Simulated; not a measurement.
# TiAl: energy landscapes, part 2 of 4

This session takes TiAl and sets out to break the symmetry and see whether a relaxation comes back.

DFT PBEsol, scalar-relativistic, plane waves, PAW. The steps go on from the part before.

## Step 5: Relaxing from there

The input, input.yaml:

```yaml
crystal:
  lattice:
    - [2.8478212843, 0.0, 0.0]
    - [-1.4239106421, 2.4662855776, 0.0]
    - [0.0, 0.0, 4.6199447408]
  atoms:
    - { symbol: Ti, position: [-0.0253574465, -0.0873414886, 0.002932578] }
    - { symbol: Al, position: [0.3586907799, 0.7540081553, 0.497067422] }
basis:
  ecutwfc: 420
kpoints:
  mp_grid: { grid: [12, 12, 8] }
hamiltonian:
  xc: pbesol
scf:
  occupations: { method: gaussian, width: 0.15 }
output:
  forces: true
  stress: true
  eigenvalues: true
relax:
  adjacent_minimum: "off"
  f_tol: 0.01
  max_steps: 80
  cell: { stress_tol: 0.1 }
```

Run with:

```
dft run input.yaml --threads 1 --pin off --max-ram 2560MiB --backend cpu --events-out ev --progress --plain --runs-dir out
```

What it wrote:

```text
Warning: RAYON_NUM_THREADS=1 ignored (pool sized by the plan → 1); use --threads N
Engine: dft, aarch64-unknown-linux-gnu
Pseudopotentials: kind: paw
Pseudopotential: Ti, paw, valence charge 12, recommended cutoff 420 eV (normal), Ti.paw
Pseudopotential: Al, paw, valence charge 3, recommended cutoff 420 eV (normal), Al.paw
Functional definition: PBEsol
  exchange = pbesol_x
  correlation = pbesol_c
Crystal: 2 atoms, lattice volume = 32.448 Å³
Basis set: ecut = 420 eV, 627 PW (Γ), exchange–correlation on 40×40×64 points (8 copies of the dense FFT grid, shifted against one another)
Bands: 12, of which v1, the nominal top of the filled ones, is band 8 counted from 1 (7 counted from 0)
Symmetry: 1 space group operations
Space group: P1 (ITA 1), of the structure as read, at distance tolerance 3.2e-5 Å
k-points: 580 of 1152 (time reversal used)
Non-local potential: Ti, projectors of the file, l = 0: 3, l = 1: 2, l = 2: 3, l = 3: 1
Non-local potential: Al, projectors of the file, l = 0: 2, l = 1: 2, l = 2: 1
PAW form: soft (Blöchl's): semilocal exchange-correlation on the pseudo side does not see the compensation charge
PAW frozen core: Ti, regenerated for the run's functional, and the local potential with it (the file was generated under x = pbe(κ = 0.804, μ = 0.2195149727645171), c = pbe(β = 0.06672455060314922))
PAW frozen core: Al, regenerated for the run's functional, and the local potential with it (the file was generated under x = pbe(κ = 0.804, μ = 0.2195149727645171), c = pbe(β = 0.06672455060314922))
PAW one-centre angular grid: Ti, 590 points (default); XC on 64 Gauss nodes
PAW one-centre angular grid: Al, 110 points (default); XC on 64 Gauss nodes
Initial density: superposition of atomic densities (neutral atoms: chi_scale 0, normalization atom), corrected by the library's trained network
Initial wavefunctions: pseudopotential atomic-orbital guess
Functional: x = pbesol(κ = 0.804, μ = 0.12345679012345678), c = pbesol(β = 0.046)
SCF iter   1: F=—  HF=-2998.825819 eV  |F-HF|=—  |Δ(HF+E_count)|=         —  Δρ=1.11e-2  dr2=6.61e-2  ethr=1.77e-3  ⟨swp⟩=5.0  Hψ=34864  notcnv=0
preconditioner: auto → none  [metal: Δε(μ)=0.002 eV  Ē_g=5.260 eV  σ=0.150 eV  W_gap=0.01  n_scr=2 (ndim 8)  ℏωp=17.2 eV  f_vac=0.000  D(μ)=2.57/eV (n_scr^D=34)  sad-step TF]
SCF iter   2: F=—  HF=-2998.819754 eV  |F-HF|=—  |Δ(HF+E_count)|=   6.06e-3  Δρ=7.44e-3  dr2=3.50e-2  ethr=4.41e-4  ⟨swp⟩=1.0  Hψ=11600  notcnv=0
SCF iter   3: F=—  HF=-2998.814207 eV  |F-HF|=—  |Δ(HF+E_count)|=   5.55e-3  Δρ=1.42e-3  dr2=1.37e-3  ethr=2.33e-4  ⟨swp⟩=2.0  Hψ=8014  notcnv=0
SCF iter   4: F=—  HF=-2998.813876 eV  |F-HF|=—  |Δ(HF+E_count)|=   3.31e-4  Δρ=3.94e-4  dr2=2.98e-5  ethr=9.14e-6  ⟨swp⟩=2.2  Hψ=9399  notcnv=0
SCF iter   5: F=—  HF=-2998.813834 eV  |F-HF|=—  |Δ(HF+E_count)|=   4.18e-5  Δρ=7.11e-5  dr2=2.11e-6  ethr=1.98e-7  ⟨swp⟩=2.8  Hψ=11302  notcnv=0  defer=1
SCF iter   6: F=—  HF=-2998.813834 eV  |F-HF|=—  |Δ(HF+E_count)|=   9.87e-8  Δρ=2.74e-5  dr2=7.67e-7  ethr=1.41e-8  ⟨swp⟩=2.0  Hψ=9017  notcnv=0  defer=1
SCF iter   7: F=-2998.813834 eV  HF=-2998.813834 eV  |F-HF|=2.00e-9  |Δ(HF+E_count)|=   1.94e-7  Δρ=5.24e-6  dr2=5.93e-9  ethr=6.67e-10  ⟨swp⟩=3.2  Hψ=24030  notcnv=0
SCF 1 converged in 7 iterations: F = -2998.813834 eV  dr2 = 5.93e-9
relax step   1: F+E_penalty+E_count = -2998.81383368 eV  Δ(F+E_penalty+E_count) = +0.000e0 eV  max|allowed force component| = 4.172e-1 eV/Å  Δτ_max = 0.0000 Å  P = +1.296 GPa  Ω = 32.448 Å³  (7 SCF iters, dr2 threshold 1.00e-7 eV, accepted)
Crystal: 2 atoms, lattice volume = 31.950 Å³
Basis set: ecut = 420 eV, 625 PW (Γ), exchange–correlation on 40×40×64 points (8 copies of the dense FFT grid, shifted against one another)
Initial density: handed on by an earlier stage of this run
Initial wavefunctions: those handed on with the density
iter 1 solved again at ethr=2.55e-4 eV; its pass at ethr=3.10e-3 eV (dr2=3.83e-2 eV) is discarded
SCF iter   1: F=—  HF=-2998.963562 eV  |F-HF|=—  |Δ(HF+E_count)|=         —  Δρ=1.27e-2  dr2=3.86e-2  ethr=2.55e-4  ⟨swp⟩=1.0  Hψ=47201  notcnv=0
preconditioner: auto → none  [metal: Δε(μ)=0.009 eV  Ē_g=5.280 eV  σ=0.150 eV  W_gap=0.04  n_scr=2 (ndim 8)  ℏωp=17.4 eV  f_vac=0.000  D(μ)=2.05/eV (n_scr^D=22)]
SCF iter   2: F=—  HF=-2998.953267 eV  |F-HF|=—  |Δ(HF+E_count)|=   1.03e-2  Δρ=4.92e-3  dr2=5.27e-3  ethr=2.55e-4  ⟨swp⟩=2.4  Hψ=9994  notcnv=0
SCF iter   3: F=—  HF=-2998.952815 eV  |F-HF|=—  |Δ(HF+E_count)|=   4.52e-4  Δρ=2.32e-3  dr2=1.36e-3  ethr=3.51e-5  ⟨swp⟩=2.0  Hψ=8734  notcnv=0
SCF iter   4: F=—  HF=-2998.952653 eV  |F-HF|=—  |Δ(HF+E_count)|=   1.61e-4  Δρ=7.30e-4  dr2=6.95e-5  ethr=9.05e-6  ⟨swp⟩=2.0  Hψ=8611  notcnv=0
SCF iter   5: F=—  HF=-2998.952621 eV  |F-HF|=—  |Δ(HF+E_count)|=   3.29e-5  Δρ=1.20e-4  dr2=1.51e-6  ethr=4.63e-7  ⟨swp⟩=2.3  Hψ=9249  notcnv=0
SCF iter   6: F=-2998.952621 eV  HF=-2998.952621 eV  |F-HF|=9.47e-9  |Δ(HF+E_count)|=   6.18e-7  Δρ=3.10e-5  dr2=1.25e-7  ethr=1.33e-9  ⟨swp⟩=5.3  Hψ=32520  notcnv=0
SCF 2 converged in 6 iterations: F = -2998.952621 eV  dr2 = 1.25e-7
relax step   2: F+E_penalty+E_count = -2998.95262122 eV  Δ(F+E_penalty+E_count) = -1.388e-1 eV  max|allowed force component| = 1.090e-1 eV/Å  Δτ_max = 0.1578 Å  P = +1.434 GPa  Ω = 31.950 Å³  energy of the carried Pulay correction = +1.092e-4 eV  (6 SCF iters, dr2 threshold 2.00e-7 eV, accepted)
Crystal: 2 atoms, lattice volume = 32.493 Å³
Basis set: ecut = 420 eV, 629 PW (Γ), exchange–correlation on 40×40×64 points (8 copies of the dense FFT grid, shifted against one another)
iter 1 solved again at ethr=1.27e-5 eV; its pass at ethr=3.10e-3 eV (dr2=1.91e-3 eV) is discarded
SCF iter   1: F=—  HF=-2998.958130 eV  |F-HF|=—  |Δ(HF+E_count)|=         —  Δρ=2.20e-3  dr2=1.80e-3  ethr=1.27e-5  ⟨swp⟩=1.9  Hψ=45209  notcnv=0
preconditioner: auto → none  [metal: Δε(μ)=0.011 eV  Ē_g=5.200 eV  σ=0.150 eV  W_gap=0.04  n_scr=2 (ndim 8)  ℏωp=17.2 eV  f_vac=0.000  D(μ)=2.14/eV (n_scr^D=22)]
SCF iter   2: F=—  HF=-2998.957680 eV  |F-HF|=—  |Δ(HF+E_count)|=   4.50e-4  Δρ=8.54e-4  dr2=2.06e-4  ethr=1.20e-5  ⟨swp⟩=2.1  Hψ=8879  notcnv=0
SCF iter   3: F=—  HF=-2998.957648 eV  |F-HF|=—  |Δ(HF+E_count)|=   3.16e-5  Δρ=4.05e-4  dr2=5.19e-5  ethr=1.37e-6  ⟨swp⟩=2.0  Hψ=8868  notcnv=0
SCF iter   4: F=—  HF=-2998.957587 eV  |F-HF|=—  |Δ(HF+E_count)|=   6.14e-5  Δρ=1.29e-4  dr2=2.83e-6  ethr=3.46e-7  ⟨swp⟩=2.0  Hψ=8647  notcnv=0
iter 5 did not close the SCF: its close was put off for the readings that it lacked (scf_convergence_deferred on its scf_iter line)
SCF iter   5: F=-2998.957587 eV  HF=-2998.957587 eV  |F-HF|=1.04e-8  |Δ(HF+E_count)|=   3.78e-8  Δρ=2.22e-5  dr2=8.37e-8  ethr=1.89e-8  ⟨swp⟩=2.2  Hψ=9051  notcnv=0
SCF iter   6: F=-2998.957587 eV  HF=-2998.957587 eV  |F-HF|=1.26e-9  |Δ(HF+E_count)|=   1.72e-8  Δρ=5.59e-6  dr2=3.75e-9  ethr=5.58e-10  ⟨swp⟩=2.8  Hψ=24221  notcnv=0
SCF 3 converged in 6 iterations: F = -2998.957587 eV  dr2 = 3.75e-9
relax step   3: F+E_penalty+E_count = -2998.95758667 eV  Δ(F+E_penalty+E_count) = -4.965e-3 eV  max|allowed force component| = 3.158e-2 eV/Å  Δτ_max = 0.0252 Å  P = -0.527 GPa  Ω = 32.493 Å³  energy of the carried Pulay correction = -9.703e-6 eV  (6 SCF iters, dr2 threshold 2.00e-7 eV, accepted)
Crystal: 2 atoms, lattice volume = 32.366 Å³
iter 1 solved again at ethr=7.15e-7 eV; its pass at ethr=3.10e-3 eV (dr2=1.07e-4 eV) is discarded
SCF iter   1: F=—  HF=-2998.958363 eV  |F-HF|=—  |Δ(HF+E_count)|=         —  Δρ=7.38e-4  dr2=1.15e-4  ethr=7.15e-7  ⟨swp⟩=2.0  Hψ=44399  notcnv=0
preconditioner: auto → none  [metal: Δε(μ)=0.013 eV  Ē_g=5.213 eV  σ=0.150 eV  W_gap=0.05  n_scr=2 (ndim 8)  ℏωp=17.3 eV  f_vac=0.000  D(μ)=2.14/eV (n_scr^D=22)]
SCF iter   2: F=—  HF=-2998.958277 eV  |F-HF|=—  |Δ(HF+E_count)|=   8.62e-5  Δρ=2.76e-4  dr2=1.11e-5  ethr=7.15e-7  ⟨swp⟩=2.5  Hψ=10817  notcnv=0
SCF iter   3: F=—  HF=-2998.958276 eV  |F-HF|=—  |Δ(HF+E_count)|=   6.28e-7  Δρ=8.53e-5  dr2=1.68e-6  ethr=7.39e-8  ⟨swp⟩=2.1  Hψ=9255  notcnv=0
SCF iter   4: F=—  HF=-2998.958276 eV  |F-HF|=—  |Δ(HF+E_count)|=   2.02e-8  Δρ=2.96e-5  dr2=6.42e-7  ethr=1.12e-8  ⟨swp⟩=2.0  Hψ=8979  notcnv=0
iter 5 did not close the SCF: its close was put off for the readings that it lacked (scf_convergence_deferred on its scf_iter line)
SCF iter   5: F=-2998.958276 eV  HF=-2998.958276 eV  |F-HF|=3.76e-10  |Δ(HF+E_count)|=   1.53e-7  Δρ=5.83e-6  dr2=4.57e-9  ethr=4.28e-9  ⟨swp⟩=2.0  Hψ=8677  notcnv=0
SCF iter   6: F=-2998.958276 eV  HF=-2998.958276 eV  |F-HF|=4.32e-11  |Δ(HF+E_count)|=   1.20e-9  Δρ=1.53e-6  dr2=3.76e-10  ethr=3.05e-11  ⟨swp⟩=1.4  Hψ=20672  notcnv=0
SCF 4 converged in 6 iterations: F = -2998.958276 eV  dr2 = 3.76e-10
relax step   4: F+E_penalty+E_count = -2998.95827600 eV  Δ(F+E_penalty+E_count) = -6.893e-4 eV  max|allowed force component| = 2.510e-3 eV/Å  Δτ_max = 0.0094 Å  P = -0.050 GPa  Ω = 32.366 Å³  energy of the carried Pulay correction = +1.801e-5 eV  (6 SCF iters, dr2 threshold 2.00e-7 eV, accepted)
Crystal: 2 atoms, lattice volume = 32.368 Å³
iter 1 solved again at ethr=4.11e-7 eV; its pass at ethr=3.10e-3 eV (dr2=6.17e-5 eV) is discarded
SCF iter   1: F=—  HF=-2998.958456 eV  |F-HF|=—  |Δ(HF+E_count)|=         —  Δρ=4.86e-4  dr2=6.25e-5  ethr=4.11e-7  ⟨swp⟩=2.0  Hψ=44388  notcnv=0
preconditioner: auto → none  [metal: Δε(μ)=0.014 eV  Ē_g=5.213 eV  σ=0.150 eV  W_gap=0.05  n_scr=2 (ndim 8)  ℏωp=17.3 eV  f_vac=0.000  D(μ)=2.19/eV (n_scr^D=22)]
SCF iter   2: F=—  HF=-2998.958392 eV  |F-HF|=—  |Δ(HF+E_count)|=   6.41e-5  Δρ=1.92e-4  dr2=5.92e-6  ethr=4.11e-7  ⟨swp⟩=2.0  Hψ=10536  notcnv=0
SCF iter   3: F=—  HF=-2998.958391 eV  |F-HF|=—  |Δ(HF+E_count)|=   3.06e-7  Δρ=5.20e-5  dr2=3.69e-7  ethr=3.95e-8  ⟨swp⟩=1.4  Hψ=7970  notcnv=0
iter 4 did not close the SCF: its close was put off for the readings that it lacked (scf_convergence_deferred on its scf_iter line)
SCF iter   4: F=-2998.958391 eV  HF=-2998.958391 eV  |F-HF|=1.22e-8  |Δ(HF+E_count)|=   5.29e-8  Δρ=8.08e-6  dr2=2.13e-8  ethr=2.46e-9  ⟨swp⟩=2.1  Hψ=9401  notcnv=0
iter 5 did not close the SCF: its close was put off for the readings that it lacked (scf_convergence_deferred on its scf_iter line)
SCF iter   5: F=-2998.958391 eV  HF=-2998.958391 eV  |F-HF|=6.64e-11  |Δ(HF+E_count)|=   3.19e-9  Δρ=2.51e-6  dr2=9.51e-10  ethr=1.42e-10  ⟨swp⟩=2.3  Hψ=9403  notcnv=0
SCF iter   6: F=-2998.958391 eV  HF=-2998.958391 eV  |F-HF|=1.94e-10  |Δ(HF+E_count)|=  1.87e-10  Δρ=4.99e-7  dr2=2.36e-10  ethr=6.34e-12  ⟨swp⟩=2.0  Hψ=20162  notcnv=0
SCF 5 converged in 6 iterations: F = -2998.958391 eV  dr2 = 2.36e-10
relax step   5: F+E_penalty+E_count = -2998.95839144 eV  Δ(F+E_penalty+E_count) = -1.154e-4 eV  max|allowed force component| = 2.605e-3 eV/Å  Δτ_max = 0.0058 Å  P = -0.023 GPa  Ω = 32.368 Å³  energy of the carried Pulay correction = +1.753e-5 eV  (6 SCF iters, dr2 threshold 6.27e-8 eV, accepted)
Crystal: 2 atoms, lattice volume = 32.393 Å³
iter 1 solved again at ethr=2.50e-6 eV; its pass at ethr=3.10e-3 eV (dr2=3.75e-4 eV) is discarded
SCF iter   1: F=—  HF=-2998.958651 eV  |F-HF|=—  |Δ(HF+E_count)|=         —  Δρ=1.13e-3  dr2=3.59e-4  ethr=2.50e-6  ⟨swp⟩=2.0  Hψ=44520  notcnv=0
preconditioner: auto → none  [metal: Δε(μ)=0.007 eV  Ē_g=5.208 eV  σ=0.150 eV  W_gap=0.03  n_scr=2 (ndim 8)  ℏωp=17.3 eV  f_vac=0.000  D(μ)=2.32/eV (n_scr^D=22)]
SCF iter   2: F=—  HF=-2998.958562 eV  |F-HF|=—  |Δ(HF+E_count)|=   8.91e-5  Δρ=4.42e-4  dr2=3.15e-5  ethr=2.39e-6  ⟨swp⟩=2.0  Hψ=10481  notcnv=0
SCF iter   3: F=—  HF=-2998.958516 eV  |F-HF|=—  |Δ(HF+E_count)|=   4.63e-5  Δρ=1.27e-4  dr2=2.33e-6  ethr=2.10e-7  ⟨swp⟩=1.7  Hψ=8749  notcnv=0
SCF iter   4: F=—  HF=-2998.958516 eV  |F-HF|=—  |Δ(HF+E_count)|=   2.76e-7  Δρ=2.18e-5  dr2=1.46e-7  ethr=1.55e-8  ⟨swp⟩=2.1  Hψ=9460  notcnv=0
iter 5 did not close the SCF: its close was put off for the readings that it lacked (scf_convergence_deferred on its scf_iter line)
SCF iter   5: F=-2998.958516 eV  HF=-2998.958516 eV  |F-HF|=5.91e-10  |Δ(HF+E_count)|=   1.93e-8  Δρ=6.06e-6  dr2=4.59e-9  ethr=9.70e-10  ⟨swp⟩=2.5  Hψ=9680  notcnv=0
SCF iter   6: F=-2998.958516 eV  HF=-2998.958516 eV  |F-HF|=6.85e-10  |Δ(HF+E_count)|=   1.37e-9  Δρ=9.50e-7  dr2=8.28e-10  ethr=3.06e-11  ⟨swp⟩=2.0  Hψ=20803  notcnv=0
SCF 6 converged in 6 iterations: F = -2998.958516 eV  dr2 = 8.28e-10
relax step   6: F+E_penalty+E_count = -2998.95851600 eV  Δ(F+E_penalty+E_count) = -1.246e-4 eV  max|allowed force component| = 2.053e-3 eV/Å  Δτ_max = 0.0137 Å  P = -0.022 GPa  Ω = 32.393 Å³  energy of the carried Pulay correction = +1.210e-5 eV  (6 SCF iters, dr2 threshold 3.75e-8 eV, accepted)
Initial wavefunctions: pseudopotential atomic-orbital guess (no wavefunctions were taken with the density)
iter 1 solved again at ethr=1.00e-8 eV; its pass at ethr=3.10e-3 eV (dr2=1.50e-6 eV) is discarded
SCF iter   1: F=—  HF=-2998.958696 eV  |F-HF|=—  |Δ(HF+E_count)|=         —  Δρ=1.28e-4  dr2=1.46e-7  ethr=1.00e-8  ⟨swp⟩=2.9  Hψ=55037  notcnv=0
preconditioner: auto → none  [metal: Δε(μ)=0.007 eV  Ē_g=5.205 eV  σ=0.150 eV  W_gap=0.03  n_scr=2 (ndim 8)  ℏωp=17.3 eV  f_vac=0.000  D(μ)=2.33/eV (n_scr^D=22)]
SCF iter   2: F=—  HF=-2998.958649 eV  |F-HF|=—  |Δ(HF+E_count)|=   4.69e-5  Δρ=6.38e-5  dr2=3.57e-8  ethr=9.75e-10  ⟨swp⟩=2.0  Hψ=8554  notcnv=0
SCF iter   3: F=—  HF=-2998.958649 eV  |F-HF|=—  |Δ(HF+E_count)|=   5.73e-7  Δρ=4.12e-6  dr2=6.35e-9  ethr=2.38e-10  ⟨swp⟩=2.0  Hψ=8602  notcnv=0
SCF iter   4: F=—  HF=-2998.958649 eV  |F-HF|=—  |Δ(HF+E_count)|=   3.06e-9  Δρ=7.94e-7  dr2=2.44e-10  ethr=4.23e-11  ⟨swp⟩=2.0  Hψ=8837  notcnv=0
iter 5 did not close the SCF: its close was put off for the readings that it lacked (scf_convergence_deferred on its scf_iter line)
SCF iter   5: F=-2998.958649 eV  HF=-2998.958649 eV  |F-HF|=5.91e-12  |Δ(HF+E_count)|=  8.55e-11  Δρ=3.28e-7  dr2=1.48e-11  ethr=1.63e-12  ⟨swp⟩=2.0  Hψ=8784  notcnv=0
SCF iter   6: F=-2998.958649 eV  HF=-2998.958649 eV  |F-HF|=4.55e-13  |Δ(HF+E_count)|=  2.27e-12  Δρ=7.60e-8  dr2=1.45e-12  ethr=1.00e-12  ⟨swp⟩=2.0  Hψ=20635  notcnv=0
SCF 7 converged in 6 iterations: F = -2998.958649 eV  dr2 = 1.45e-12
relax step   7: F+E_penalty+E_count = -2998.95864880 eV  Δ(F+E_penalty+E_count) = -1.328e-4 eV  max|allowed force component| = 2.041e-3 eV/Å  Δτ_max = 0.0000 Å  P = -0.012 GPa  Ω = 32.393 Å³  stress off target by 4.08e-2 GPa  SCF on the basis re-selected at this cell (its energy is not comparable with the rows above)  (6 SCF iters)
basis re-selected at this cell: Δ(F+E_penalty+E_count) = -1.328e-4 eV, ΔP = +0.010 GPa vs the last step (what re-selecting the basis moved, of the pressure what is left beyond the Pulay correction that the steps carried, after the strain that the cell walked since its last selection, with what the two solves' SCF thresholds leave and, on support functions, any second-order correction that the steps lacked; it is no measure of the basis error at this ecutwfc). This SCF's stress stands 4.08e-2 GPa from its target on what of the cell is left free (relax.cell.stress_tol is 1.00e-1 GPa) and its largest allowed force component is 2.04e-3 eV/Å (relax.f_tol is 1.00e-2 eV/Å): within both
SCF converged after 6 iterations
Free energy (F): -2998.958649 eV
Harris-Foulkes:  -2998.958649 eV  (|F-HF|=4.55e-13)
Internal energy: -2998.932482 eV  (E = F + TS)
E sigma→0 (E₀):  -2998.945565 eV
Entropy (-TS):   -0.026167 eV (-13.083 meV/atom)
Fermi energy:    10.745516 eV
--- Per-component energies (eV) ---
  E_band       = -164.174784
  E_kinetic    = 296.367913
  E_local      = -1140.786320  (includes V_loc(G=0)·N_el)
  E_nonlocal   = 20.095248
  E_hartree    = 492.971056
  E_xc         = -136.646645
  E_vxc        = -151.363401  (∫ρ·V_xc dr)
  E_paw        = -1477.515989  (= ΣΔE_a)
  E_vpaw       = -174.430443  (= ΣTr[D̂ρ^β])
  E_aug_tail   = 0.000117  (compensation charges beyond the density's cutoff)
  E_ewald      = -1053.576385
  E_core_change = 0.158523  (= ΣΔE_core)
  E_smearing   = -0.026167  (= −TS)
  E_closure    = 0.000000  (closes the sum)
  Σ components = -2998.958649   (vs F -2998.958649, Δ=0.00e0)
--- Forces (eV/Å), atoms counted from 1 ---
  atom   1  Ti     0.00113449    -0.00204048     0.00013716
  atom   2  Al    -0.00113449     0.00204053    -0.00013697
  max |Σ_I F_I| component: 1.91e-7 eV/Å
--- Stress (GPa, compression-positive) ---
       -0.033894       0.009017       0.008093
        0.009017       0.022947      -0.009053
        0.008093      -0.009053      -0.023915
  P = ⅓ Tr σ = -0.0116 GPa (-0.116 kbar)
--- Band table (eV; the first three rows and the last of 580) ---
  k-point 0: bands = ["-45.4649", "-21.9082", "-21.4818", "-21.4268", "1.6798", "8.4278", "8.9464", "11.6136", "12.4765", "13.4475", "13.6831", "14.8689"]
  k-point 1: bands = ["-45.4649", "-21.9091", "-21.4818", "-21.4268", "1.7815", "7.6493", "9.5113", "11.6163", "12.4789", "13.4335", "13.6719", "15.2014"]
  k-point 2: bands = ["-45.4648", "-21.9111", "-21.4818", "-21.4268", "2.0631", "6.6282", "9.9928", "11.6229", "12.4844", "13.4000", "13.6452", "16.0775"]
  k-point 579: bands = ["-45.3661", "-22.0769", "-21.8133", "-21.5570", "6.8414", "8.1260", "8.9074", "11.0406", "11.6318", "12.8464", "13.7664", "14.7128"]
--- Relaxed structure (6 steps of the walk, 6 accepted, 1 SCFs on fresh bases) ---
  F+E_penalty+E_count = -2998.95864880 eV   max|allowed force component| = 2.041e-3 eV/Å   (the final SCF, on the basis selected at the relaxed cell)
  cell:  # Å, volume = 32.3927 Å³
    - [2.9459196890261996, -0.00014280897876014617, -0.00011444960509092111]
    - [-1.4730835206648702, 2.3862608655480657, 0.00033285072773362806]
    - [-0.0001856685509169533, 0.0005163135020031398, 4.608097395825735]
  atoms:
    - { symbol: Ti, position: [-0.01318288181959415, -0.026259895348727247, -2.225301766595947e-6] }
    - { symbol: Al, position: [0.3465162152195941, 0.6929265620487273, 0.5000022253017664] }
```

It took 3 min on 1 thread of Arm Neoverse V2, shared host; peak memory 0.58 GiB.

Relaxation path:

| step | E - E(step 1) (eV/cell) | largest force component (eV/Å) | pressure (GPa) | volume (Å³) |
| --- | --- | --- | --- | --- |
| 1 | 0.0000 | 0.4172 | 1.30 | 32.45 |
| 2 | -0.1388 | 0.1090 | 1.43 | 31.95 |
| 3 | -0.1438 | 0.0316 | -0.53 | 32.49 |
| 4 | -0.1444 | 0.0025 | -0.05 | 32.37 |
| 5 | -0.1446 | 0.0026 | -0.02 | 32.37 |
| 6 | -0.1447 | 0.0021 | -0.02 | 32.39 |
| 7 | -0.1448 | 0.0020 | -0.01 | 32.39 |

Step 1 is the start. Step 7 repeats the geometry before it on a plane-wave basis chosen anew for that cell, so its energy need not be comparable with the rows above.

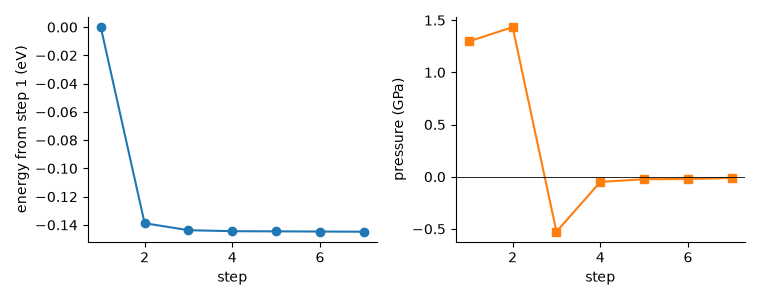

Energy and pressure along the relaxation.

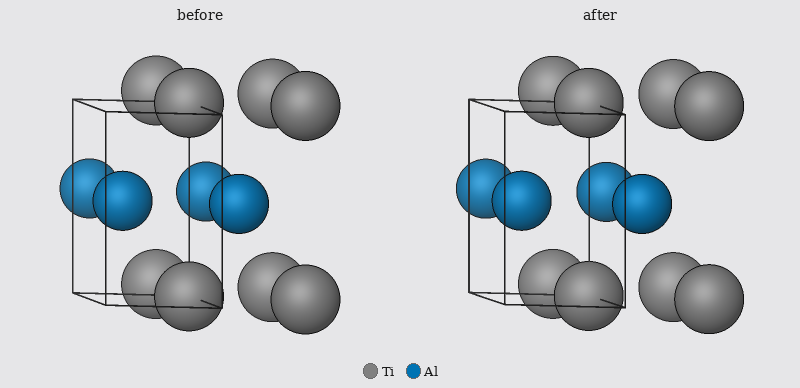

Before and after, at one scale.

|  | before | after | change |
| --- | --- | --- | --- |
| a (Å) | 2.848 | 2.946 | +3.4 % |
| b (Å) | 2.848 | 2.804 | -1.5 % |
| c (Å) | 4.620 | 4.608 | -0.3 % |
| α (°) | 90.00 | 89.99 | 0.0 % |
| γ (°) | 120.00 | 121.69 | +1.4 % |
| volume (Å³/atom) | 16.22 | 16.20 | -0.2 % |
| shortest distance (Å) | 2.666 | 2.804 | +5.2 % |
| space group (0.01 Å) | P1 | Amm2 | changed |

## Step 6: The disturbance

Cell sheared at random, sigma 0.06, atoms nudged by 0.01 Å. Displacements in the unstrained cell, with the mean shift removed:

| atom | ux (Å) | uy (Å) | uz (Å) |
| --- | --- | --- | --- |
| Ti1 | -0.005 | 0.005 | -0.002 |
| Al2 | 0.005 | -0.005 | 0.002 |

Strain (xx, yy, zz, yz, xz, xy; engineering shear): (-0.0443, 0.0054, 0.0389, -0.1386, 0.1901, 0.1167).

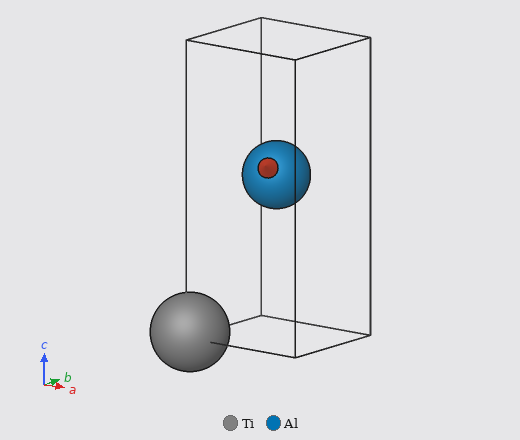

The displacements as arrows, enlarged. Each atom of the cell is drawn once.

[end of part 2 of 4]
